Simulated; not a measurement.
**Fe_Al in AlN (F-43m), charge −1**

One charge state (−1) of a substitutional impurity in AlN (F-43m), run in a cell of 54 host atoms with 1 Al taken out and 1 Fe put in.

Main program and level: unnamed code; plane-wave PAW DFT, r2SCAN; relaxation and single points of a defect supercell at fixed charge in a uniform background.

### Step 1. Set-up

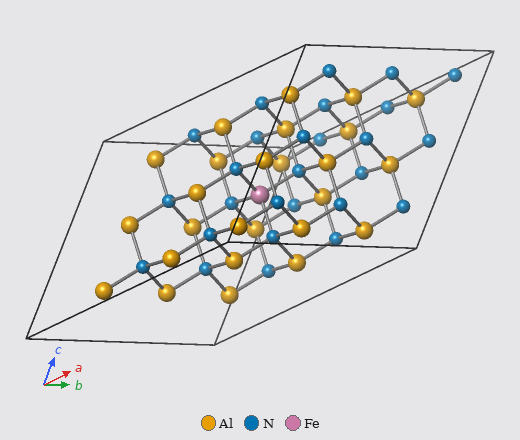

The cell as given, from a free direction (aluminium orange, nitrogen blue, iron pink).

The cell holds 54 atoms: 26 Al, 27 N and 1 Fe. Cell: a = 9.269 Å, b = 9.269 Å, c = 9.269 Å, α = 60.0°, β = 60.0°, γ = 60.0°. It derives from AlN (space group F-43m). Nearest the centre at fractional (0.333, 0.667, 0.667): Fe35 at 0.00 Å, N34 at 1.89 Å, N30 at 1.89 Å, N18 at 1.89 Å, N36 at 1.89 Å, Al23 at 3.09 Å, Al31 at 3.09 Å, Al5 at 3.09 Å. The cell carries charge −1.

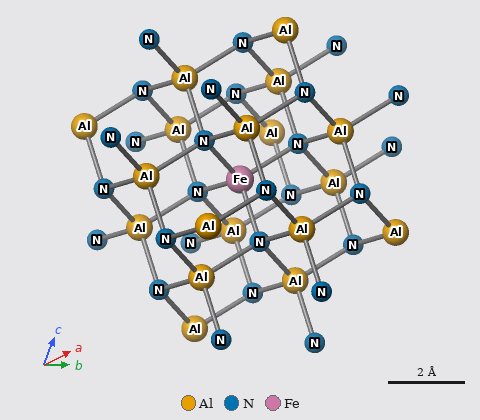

The atoms within 5 Å of the centre.

As a file:

```xyz
54
Lattice="0.0000 6.5542 6.5542 6.5542 0.0000 6.5542 6.5542 6.5542 0.0000" Properties=species:S:1:pos:R:3 pbc="T T T"
Al    0.0000    0.0000    0.0000
N     1.0924    1.0924    1.0924
Al    2.1847    2.1847    0.0000
N     3.2771    3.2771    1.0924
Al    4.3695    4.3695    0.0000
N     5.4618    5.4618    1.0924
Al    2.1847    0.0000    2.1847
N     3.2771    1.0924    3.2771
Al    4.3695    2.1847    2.1847
N     5.4618    3.2771    3.2771
Al    6.5542    4.3695    2.1847
N     7.6466    5.4618    3.2771
Al    4.3695    0.0000    4.3695
N     5.4618    1.0924    5.4618
Al    6.5542    2.1847    4.3695
N     7.6466    3.2771    5.4618
Al    8.7389    4.3695    4.3695
N     9.8313    5.4618    5.4618
Al    0.0000    2.1847    2.1847
N     1.0924    3.2771    3.2771
Al    2.1847    4.3695    2.1847
N     3.2771    5.4618    3.2771
Al    4.3695    6.5542    2.1847
N     5.4618    7.6466    3.2771
Al    2.1847    2.1847    4.3695
N     3.2771    3.2771    5.4618
Al    4.3695    4.3695    4.3695
N     5.4618    5.4618    5.4618
Al    6.5542    6.5542    4.3695
N     7.6466    7.6466    5.4618
Al    4.3695    2.1847    6.5542
N     5.4618    3.2771    7.6466
Al    6.5542    4.3695    6.5542
N     7.6466    5.4618    7.6466
Fe    8.7389    6.5542    6.5542
N     9.8313    7.6466    7.6466
Al    0.0000    4.3695    4.3695
N     1.0924    5.4618    5.4618
Al    2.1847    6.5542    4.3695
N     3.2771    7.6466    5.4618
Al    4.3695    8.7389    4.3695
N     5.4618    9.8313    5.4618
Al    2.1847    4.3695    6.5542
N     3.2771    5.4618    7.6466
Al    4.3695    6.5542    6.5542
N     5.4618    7.6466    7.6466
Al    6.5542    8.7389    6.5542
N     7.6466    9.8313    7.6466
Al    4.3695    4.3695    8.7389
N     5.4618    5.4618    9.8313
Al    6.5542    6.5542    8.7389
N     7.6466    7.6466    9.8313
Al    8.7389    8.7389    8.7389
N     9.8313    9.8313    9.8313
```

Screening for the image-charge correction: ε∞ = 4.64, ε0 = 8.51, computed on the host (DFPT, PBEsol, on the r2SCAN cell), and a cell off the functional's own equilibrium shifts the ionic part.

The cell's shortest repeat is 9.3 Å.

### Step 2. Relaxing the atoms, r2SCAN

Random displacements of about 0.05 Å break the site symmetry at the start, so that the relaxation can reach a distorted minimum if there is one. Forces are taken at one point at (¼, ¼, ¼). The cell holds 1 electron more than the neutral one, with a uniform background that keeps it neutral on the whole.

File qm1.relax/input.yaml:

```yaml
crystal:
  lattice:
    - [0.0, 6.55418986, 6.55418986]
    - [6.55418986, 0.0, 6.55418986]
    - [6.55418986, 6.55418986, 0.0]
  atoms:
    - { symbol: Al, position: [0.0, 0.0, 0.0] }
    - { symbol: "N", position: [0.08333333, 0.08333333, 0.08333333] }
    - { symbol: Al, position: [0.0, 0.0, 0.33333333] }
    - { symbol: "N", position: [0.08333333, 0.08333333, 0.41666667] }
    - { symbol: Al, position: [0.0, 0.0, 0.66666667] }
    - { symbol: "N", position: [0.08333333, 0.08333333, 0.75] }
    - { symbol: Al, position: [0.0, 0.33333333, 0.0] }
    - { symbol: "N", position: [0.08333333, 0.41666667, 0.08333333] }
    - { symbol: Al, position: [0.0, 0.33333333, 0.33333333] }
    - { symbol: "N", position: [0.08333333, 0.41666667, 0.41666667] }
    - { symbol: Al, position: [0.0, 0.33333333, 0.66666667] }
    - { symbol: "N", position: [0.08333333, 0.41666667, 0.75] }
    - { symbol: Al, position: [0.0, 0.66666667, 0.0] }
    - { symbol: "N", position: [0.08333333, 0.75, 0.08333333] }
    - { symbol: Al, position: [0.0, 0.66666667, 0.33333333] }
    - { symbol: "N", position: [0.08333333, 0.75, 0.41666667] }
    - { symbol: Al, position: [0.0, 0.66666667, 0.66666667] }
    - { symbol: "N", position: [0.08333333, 0.75, 0.75] }
    - { symbol: Al, position: [0.33333333, 0.0, 0.0] }
    - { symbol: "N", position: [0.41666667, 0.08333333, 0.08333333] }
    - { symbol: Al, position: [0.33333333, 0.0, 0.33333333] }
    - { symbol: "N", position: [0.41666667, 0.08333333, 0.41666667] }
    - { symbol: Al, position: [0.33333333, 0.0, 0.66666667] }
    - { symbol: "N", position: [0.41666667, 0.08333333, 0.75] }
    - { symbol: Al, position: [0.33333333, 0.33333333, 0.0] }
    - { symbol: "N", position: [0.41666667, 0.41666667, 0.08333333] }
    - { symbol: Al, position: [0.33333333, 0.33333333, 0.33333333] }
    - { symbol: "N", position: [0.41666667, 0.41666667, 0.41666667] }
    - { symbol: Al, position: [0.33333333, 0.33333333, 0.66666667] }
    - { symbol: "N", position: [0.41666667, 0.41666667, 0.75] }
    - { symbol: Al, position: [0.33333333, 0.66666667, 0.0] }
    - { symbol: "N", position: [0.41666667, 0.75, 0.08333333] }
    - { symbol: Al, position: [0.33333333, 0.66666667, 0.33333333] }
    - { symbol: "N", position: [0.41666667, 0.75, 0.41666667] }
    - { symbol: Fe, position: [0.33333333, 0.66666667, 0.66666667] }
    - { symbol: "N", position: [0.41666667, 0.75, 0.75] }
    - { symbol: Al, position: [0.66666667, 0.0, 0.0] }
    - { symbol: "N", position: [0.75, 0.08333333, 0.08333333] }
    - { symbol: Al, position: [0.66666667, 0.0, 0.33333333] }
    - { symbol: "N", position: [0.75, 0.08333333, 0.41666667] }
    - { symbol: Al, position: [0.66666667, 0.0, 0.66666667] }
    - { symbol: "N", position: [0.75, 0.08333333, 0.75] }
    - { symbol: Al, position: [0.66666667, 0.33333333, 0.0] }
    - { symbol: "N", position: [0.75, 0.41666667, 0.08333333] }
    - { symbol: Al, position: [0.66666667, 0.33333333, 0.33333333] }
    - { symbol: "N", position: [0.75, 0.41666667, 0.41666667] }
    - { symbol: Al, position: [0.66666667, 0.33333333, 0.66666667] }
    - { symbol: "N", position: [0.75, 0.41666667, 0.75] }
    - { symbol: Al, position: [0.66666667, 0.66666667, 0.0] }
    - { symbol: "N", position: [0.75, 0.75, 0.08333333] }
    - { symbol: Al, position: [0.66666667, 0.66666667, 0.33333333] }
    - { symbol: "N", position: [0.75, 0.75, 0.41666667] }
    - { symbol: Al, position: [0.66666667, 0.66666667, 0.66666667] }
    - { symbol: "N", position: [0.75, 0.75, 0.75] }
  host:
    repeats: [3, 3, 3]
    atoms:
      - { symbol: Al, position: [0.0, 0.0, 0.0] }
      - { symbol: "N", position: [0.25, 0.25, 0.25] }
total_charge: -1
basis:
  ecutwfc: 500
  xc_grid: 2
hamiltonian:
  xc: r2scan
  pseudopotentials: { kind: paw, paw: { folder: soft_1 } }
kpoints:
  mp_grid: { grid: [1, 1, 1], shift: [0.25, 0.25, 0.25] }
scf:
  occupations: { method: fixed }
  max_iter: 100
output:
  forces: true
  charged_corrections:
    epsilon: 4.64
    static_epsilon: 8.51
    defect_position: [0.333333, 0.666667, 0.666667]
relax:
  f_tol: 0.02
  max_steps: 80
  random_displacement: { amplitude: 0.05, seed: 7955 }
checkpoint:
  write: "../qm1.relax.run"
  compress: false
  write_wavefunctions: true
  write_every: 100000
```

Launch:

```sh
$ dft run input.yaml --threads 4 --pin off --max-ram 7536MiB --backend cpu --events-out ev --progress --plain --runs-dir out
```

Numbers of over 12 decimals in the logs are rounded to 6 here.

Output:

```text
[... repeated set-up lines and file paths are left out, and long positions are rounded to six places ...]
Engine: dft, aarch64-unknown-linux-gnu
Pseudopotentials: kind: paw
Pseudopotential: Al, paw, valence charge 3, recommended cutoff 500 eV (meta_gga), soft_1/Al.paw
Pseudopotential: N, paw, valence charge 5, recommended cutoff 500 eV (meta_gga), soft_1/N.paw
Pseudopotential: Fe, paw, valence charge 16, recommended cutoff 500 eV (meta_gga), soft_1/Fe.paw
Functional definition: r2SCAN
  parameter k0 = 0.174
  parameter k1 = 0.065
  parameter a1 = 4.9479
  exchange = r2scan_x(k0 = k0, k1 = k1, a1 = a1)
  correlation = r2scan_c
Crystal: 54 atoms, lattice volume = 563.102 Å³
Basis set: ecut = 500 eV, 14331 PW (Γ), exchange–correlation on 144×144×144 points (8 copies of the dense FFT grid, shifted against one another)
Bands: 169, of which v1, the nominal top of the filled ones, is band 115 counted from 1 (114 counted from 0)
Symmetry: 1 space group operations
k-points: 1
Non-local potential: Al, projectors of the file, l = 0: 2, l = 1: 2, l = 2: 1
Non-local potential: N, projectors of the file, l = 0: 2, l = 1: 2, l = 2: 1
Non-local potential: Fe, projectors of the file, l = 0: 3, l = 1: 2, l = 2: 3, l = 3: 1
PAW form: soft (Blöchl's): semilocal exchange-correlation on the pseudo side does not see the compensation charge
PAW frozen core: Al, regenerated for the run's functional (the file was generated under x = pbe(κ = 0.804, μ = 0.219515), c = pbe(β = 0.066725))
PAW frozen core: N, regenerated for the run's functional (the file was generated under x = pbe(κ = 0.804, μ = 0.219515), c = pbe(β = 0.066725))
PAW frozen core: Fe, regenerated for the run's functional (the file was generated under x = pbe(κ = 0.804, μ = 0.219515), c = pbe(β = 0.066725))
PAW one-centre angular grid: Al, 302 points (default); XC on 160 Gauss nodes
PAW one-centre angular grid: N, 302 points (default); XC on 160 Gauss nodes
PAW one-centre angular grid: Fe, 590 points (default); XC on 160 Gauss nodes
Initial density: superposition of atomic densities (chi_scale 0.1, normalization cell, long waves kept (reshape's long-wave potential 0.24 eV rms))
Initial wavefunctions: pseudopotential atomic-orbital guess
Functional: x = r2scan, c = r2scan; τ floored in thin density (d = 2e-4 eV/Å³)
SCF iter   1: F=—  HF=-29024.296271 eV  |F-HF|=—  |Δ(HF+E_count)|=         —  Δρ=1.55e-1  dr2=1.70e2  dr2_τ=1.35e1  ethr=3.10e-3  ⟨swp⟩=4.0  Hψ=525  notcnv=0  defer=52
preconditioner: auto → Resta (q_TF=auto, 2.350 Å⁻¹)  ε∞=3.5  [insulator: Δε(μ)=0.058 eV  Ē_g=14.800 eV  n_scr=136 (ndim 8)  ℏωp=23.3 eV  f_vac=0.000  ε∞_Penn≈3.5]
SCF iter   2: F=—  HF=-29021.829598 eV  |F-HF|=—  |Δ(HF+E_count)|=    2.47e0  Δρ=2.22e-1  dr2=3.64e2  dr2_τ=6.45e0  ethr=3.10e-3  ⟨swp⟩=4.0  Hψ=418  notcnv=0  defer=50  recentre
SCF iter   3: F=—  HF=-29004.373293 eV  |F-HF|=—  |Δ(HF+E_count)|=    1.75e1  Δρ=1.21e-1  dr2=1.08e2  dr2_τ=1.60e0  ethr=3.10e-3  ⟨swp⟩=3.0  Hψ=414  notcnv=0  defer=52
SCF iter   4: F=—  HF=-28993.783990 eV  |F-HF|=—  |Δ(HF+E_count)|=    1.06e1  Δρ=3.84e-2  dr2=7.82e0  dr2_τ=3.98e-1  ethr=3.10e-3  ⟨swp⟩=3.0  Hψ=303  notcnv=0  defer=51
SCF iter   5: F=—  HF=-28993.442986 eV  |F-HF|=—  |Δ(HF+E_count)|=   3.41e-1  Δρ=2.74e-2  dr2=2.67e0  dr2_τ=1.62e-1  ethr=3.10e-3  ⟨swp⟩=2.0  Hψ=182  notcnv=0  defer=52
SCF iter   6: F=—  HF=-28993.605887 eV  |F-HF|=—  |Δ(HF+E_count)|=   1.63e-1  Δρ=1.22e-2  dr2=4.65e-1  dr2_τ=7.93e-2  ethr=1.16e-3  ⟨swp⟩=3.0  Hψ=300  notcnv=0  defer=51
SCF iter   7: F=—  HF=-28993.575116 eV  |F-HF|=—  |Δ(HF+E_count)|=   3.08e-2  Δρ=6.64e-3  dr2=2.29e-1  dr2_τ=8.42e-3  ethr=2.02e-4  ⟨swp⟩=2.0  Hψ=182  notcnv=0  defer=52
SCF iter   8: F=—  HF=-28993.569239 eV  |F-HF|=—  |Δ(HF+E_count)|=   5.88e-3  Δρ=2.79e-3  dr2=3.55e-2  dr2_τ=1.50e-3  ethr=9.98e-5  ⟨swp⟩=2.0  Hψ=170  notcnv=0  defer=52
SCF iter   9: F=—  HF=-28993.566263 eV  |F-HF|=—  |Δ(HF+E_count)|=   2.98e-3  Δρ=1.41e-3  dr2=7.47e-3  dr2_τ=2.54e-4  ethr=1.54e-5  ⟨swp⟩=3.0  Hψ=172  notcnv=0  defer=52
SCF iter  10: F=—  HF=-28993.565842 eV  |F-HF|=—  |Δ(HF+E_count)|=   4.21e-4  Δρ=6.37e-4  dr2=1.17e-3  dr2_τ=3.92e-5  ethr=3.25e-6  ⟨swp⟩=2.0  Hψ=182  notcnv=0  defer=52
SCF iter  11: F=—  HF=-28993.565920 eV  |F-HF|=—  |Δ(HF+E_count)|=   7.85e-5  Δρ=3.17e-4  dr2=3.64e-4  dr2_τ=3.61e-5  ethr=5.10e-7  ⟨swp⟩=2.0  Hψ=238  notcnv=0  defer=52
SCF iter  12: F=—  HF=-28993.565878 eV  |F-HF|=—  |Δ(HF+E_count)|=   4.22e-5  Δρ=1.58e-4  dr2=4.41e-5  dr2_τ=3.72e-6  ethr=1.58e-7  ⟨swp⟩=2.0  Hψ=210  notcnv=0  defer=52
SCF iter  13: F=—  HF=-28993.565886 eV  |F-HF|=—  |Δ(HF+E_count)|=   8.11e-6  Δρ=1.01e-4  dr2=3.14e-5  dr2_τ=1.51e-6  ethr=1.92e-8  ⟨swp⟩=2.0  Hψ=236  notcnv=0  defer=52
SCF iter  14: F=—  HF=-28993.565894 eV  |F-HF|=—  |Δ(HF+E_count)|=   7.54e-6  Δρ=1.03e-4  dr2=3.52e-5  dr2_τ=1.27e-6  ethr=1.36e-8  ⟨swp⟩=2.0  Hψ=236  notcnv=0  defer=52
SCF iter  15: F=—  HF=-28993.565897 eV  |F-HF|=—  |Δ(HF+E_count)|=   3.62e-6  Δρ=5.10e-5  dr2=1.28e-5  dr2_τ=3.36e-7  ethr=1.36e-8  ⟨swp⟩=2.0  Hψ=236  notcnv=0  defer=52
SCF iter  16: F=-28993.565896 eV  HF=-28993.565897 eV  |F-HF|=3.13e-7  |Δ(HF+E_count)|=   5.40e-7  Δρ=2.03e-5  dr2=9.71e-7  dr2_τ=4.02e-8  ethr=4.35e-9  ⟨swp⟩=4.0  Hψ=406  notcnv=0
[...]
relax step   3: F+E_penalty+E_count = -28995.19446205 eV  Δ(F+E_penalty+E_count) = -3.888e-1 eV  max|allowed force component| = 1.345e0 eV/Å  Δτ_max = 0.2000 Å  (10 SCF iters, dr2 threshold 8.62e-5 eV, accepted)
relax step   4: F+E_penalty+E_count = -28995.35863081 eV  Δ(F+E_penalty+E_count) = -1.642e-1 eV  max|allowed force component| = 3.612e-1 eV/Å  Δτ_max = 0.1470 Å  (9 SCF iters, dr2 threshold 1.00e-4 eV, accepted)
relax step   5: F+E_penalty+E_count = -28995.37272446 eV  Δ(F+E_penalty+E_count) = -1.409e-2 eV  max|allowed force component| = 1.375e-1 eV/Å  Δτ_max = 0.0264 Å  (7 SCF iters, dr2 threshold 9.40e-6 eV, accepted)
relax step   6: F+E_penalty+E_count = -28995.37538189 eV  Δ(F+E_penalty+E_count) = -2.657e-3 eV  max|allowed force component| = 1.007e-1 eV/Å  Δτ_max = 0.0290 Å  (8 SCF iters, dr2 threshold 1.36e-6 eV, accepted)
relax step   7: F+E_penalty+E_count = -28995.37771278 eV  Δ(F+E_penalty+E_count) = -2.331e-3 eV  max|allowed force component| = 3.390e-2 eV/Å  Δτ_max = 0.0068 Å  (8 SCF iters, dr2 threshold 1.47e-6 eV, accepted)
[...]
relax step   8: F+E_penalty+E_count = -28995.37794111 eV  Δ(F+E_penalty+E_count) = -2.283e-4 eV  max|allowed force component| = 8.987e-3 eV/Å  Δτ_max = 0.0036 Å  (8 SCF iters, accepted)
NSCF: frozen V_eff on 1 k-points
the band table was solved once a step of the walk had ended and its energy, with any forces and stress, was formed, with the checks that follow a solve (943 applications of the Hamiltonian). They found nothing against the state; [...]
iter 1 solved again at ethr=1.17e-11 eV; its pass at ethr=3.10e-3 eV (dr2=2.69e-8 eV) is discarded
SCF iter   1: F=—  HF=-28995.377941 eV  |F-HF|=—  |Δ(HF+E_count)|=         —  Δρ=3.05e-6  dr2=2.68e-8  dr2_τ=2.58e-9  ethr=1.17e-11  ⟨swp⟩=1.0  Hψ=472  notcnv=0
SCF iter   2: F=-28995.377941 eV  HF=-28995.377941 eV  |F-HF|=5.46e-10  |Δ(HF+E_count)|=  8.69e-10  Δρ=1.94e-6  dr2=8.18e-9  dr2_τ=7.75e-10  ethr=1.17e-11  ⟨swp⟩=3.0  Hψ=403  notcnv=0
SCF 9 converged in 2 iterations: F = -28995.377941 eV  dr2 = 8.18e-9
NSCF: frozen V_eff on 1 k-points
the band table was solved once a step of the walk had ended and its energy, with any forces and stress, was formed, with the checks that follow a solve (662 applications of the Hamiltonian). They found nothing against the state; [...]
SCF converged after 2 iterations
Free energy (F): -28995.377941 eV
Harris-Foulkes:  -28995.377941 eV  (|F-HF|=5.46e-10)
Internal energy: -28995.377941 eV  (E = F + TS)
E sigma→0 (E₀):  -28995.377941 eV
Fermi energy:    10.051930 eV
--- Per-component energies (eV) ---
  E_band       = -26.200391
  E_kinetic    = 4583.392879
  E_local      = -9757.955658  (includes V_loc(G=0)·N_el)
  E_nonlocal   = 1466.308910
  E_hartree    = 3914.164799
  E_xc         = -2676.351368
  E_vxc        = -3315.469032  (∫ρ·V_xc dr)
  E_paw        = -17256.270150  (= ΣΔE_a)
  E_vpaw       = -1010.480976  (= ΣTr[D̂ρ^β])
  E_aug_tail   = -0.001320  (compensation charges beyond the density's cutoff)
  E_vtau       = 179.679295  (kinetic-family band-sum trace: ∫τ·v_τ [+ j·A + Jᵃ·Aᵃ] dr)
  E_ewald      = -9266.015499
  E_core_change = -2.650534  (= ΣΔE_core)
  E_smearing   = -0.000000  (= −TS)
  E_closure    = 0.000000  (closes the sum)
  E_deformation_potential = -17.331051  (in the stress; not in F)
  Σ components = -28995.377941   (vs F -28995.377941, Δ=0.00e0)
--- Forces (eV/Å), atoms counted from 1 ---
  atom   1  Al     0.00261944     0.00058112    -0.00025097
  atom   2  N     -0.00016922    -0.00133277    -0.00243769
  [... 2 atoms left out ...]
  atom   5  Al     0.00010681    -0.00095984    -0.00004711
  [... 7 atoms left out ...]
  atom  13  Al     0.00028125    -0.00061051     0.00058083
  [... 4 atoms left out ...]
  atom  18  N     -0.00065436    -0.00456647    -0.00343406
  [... 4 atoms left out ...]
  atom  23  Al     0.00303567     0.00253446     0.00555974
  [... 6 atoms left out ...]
  atom  30  N     -0.00372350    -0.00085240    -0.00361448
  atom  31  Al     0.00279734     0.00122049     0.00404731
  [... 2 atoms left out ...]
  atom  34  N     -0.00210238    -0.00198800    -0.00408005
  atom  35  Fe    -0.00044133    -0.00148277     0.00821406
  atom  36  N     -0.00211095    -0.00137342    -0.00429872
  [... 16 atoms left out ...]
  atom  53  Al     0.00247676     0.00010850     0.00577282
  [... 1 atom left out ...]
  max |Σ_I F_I| component: 4.45e-2 eV/Å
--- Charged-cell corrections in eV (Makov–Payne, q = -1.000 e, ε = 8.510) ---
  F (periodic)     = -28995.377941  (uncorrected; the corrections below are reported, never added to it)
  E_corr1          = +0.295917  (monopole, q²α_M/2εL)
  F Makov-Payne    = -28995.082024  (F + E_corr1; no measured alignment; for a localised charge, not one spread in a band: unchecked)
  no potential alignment in this run, which stands beside a crystal: run the host's input off dft write-host-input, and read the two finished runs by dft place-levels (neither reads a slab, a wire or a sheet, whose cell leaves a vacuum)
--- Band table (eV) ---
  k-point 0: bands = ["-79.9176", "-44.7383", "-44.7381", "-44.6737", [... 161 left out ...] "18.0580", "18.0918", "18.0923", "18.5040"]
--- Relaxed structure (8 steps of the walk, 8 accepted, 0 SCFs on fresh bases) ---
  F+E_penalty+E_count = -28995.37794111 eV   max|allowed force component| = 8.987e-3 eV/Å
  atoms:
    - { symbol: Al, position: [-1.604345395119183e-5, -0.001242, -0.001529] }
    - { symbol: N, position: [0.083217, 0.082604, 0.082299] }
    [... 2 atoms left out ...]
    - { symbol: Al, position: [0.001755, -0.004013, 0.665439] }
    [... 7 atoms left out ...]
    - { symbol: Al, position: [0.001755, 0.665715, -0.004287] }
    [... 4 atoms left out ...]
    - { symbol: N, position: [0.075858, 0.750174, 0.749910] }
    [... 4 atoms left out ...]
    - { symbol: Al, position: [0.333281, 0.001477, 0.665775] }
    [... 6 atoms left out ...]
    - { symbol: N, position: [0.417412, 0.408594, 0.749917] }
    - { symbol: Al, position: [0.333295, 0.666051, 0.001197] }
    [... 2 atoms left out ...]
    - { symbol: N, position: [0.417445, 0.750215, 0.408273] }
    - { symbol: Fe, position: [0.340715, 0.673447, 0.673224] }
    - { symbol: N, position: [0.423810, 0.756566, 0.756262] }
    [... 16 atoms left out ...]
    - { symbol: Al, position: [0.668735, 0.666031, 0.665784] }
    [... 1 atom left out ...]
```

The job ended after 79 s (4 threads of Arm Neoverse V2, shared host; peak memory 1.2 GiB; 5.1 min of CPU time).

[end of part 1 of 2]

[Logs are printed without paths, hosts, clocks, repeated set-up lines and the standing remarks that a program may print on its own settings, such as how far it seeks lower states.]

[Hosts, paths, dates, database ids (printed as entryN), source tags and the programs' standing remarks are cut or masked in the printed files.]

[A defect's name tells the site on which it was built; relaxed atoms can leave that site.]

[For some hosts the program warned that the k-mesh of the response run may be too coarse for force constants and the static dielectric constant; such warnings are not shown here.]
